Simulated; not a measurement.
# ³⁹K MAS NMR of K₂ZrF₆ at two fields

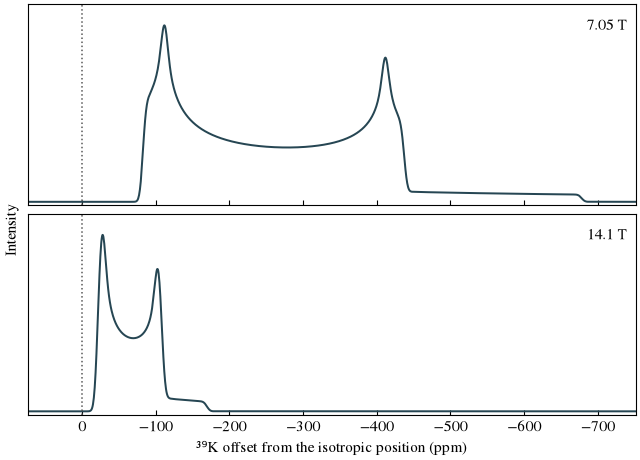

K₂ZrF₆, monoclinic, space group C2/c (No. 15). The field gradients at the nuclei come from a PBEsol calculation by the program. ³⁹K has spin 3/2. Drawn is its central transition under fast spinning, to second order in the quadrupolar coupling, with 8.2 ppm of broadening; dotted lines mark the isotropic shift.

| site | neighbours | atoms in the computed cell | C_Q (MHz) | η |
| --- | --- | --- | --- | --- |
| K | ten F at 2.69 to 3.15 Å | 4 | 1.46 | 0.08 |

The steps and horns of the line aren't separate sites; they belong to crystallites turned differently against the field. The second-order effect pulls the line to the right of its isotropic position, the centre of gravity of K by 271.5 ppm at 7.05 T and by 67.9 ppm at 14.1 T. In ppm it falls with the square of the field, so the width shrinks by the same factor, 4.0.

Measured cost: 4.2 s on 4 threads of Arm Neoverse V1, shared host (SCF and fields at the nuclei, PBEsol, K2ZrF6, 18 atoms, k-mesh 3×3×3, cutoff 420 eV).
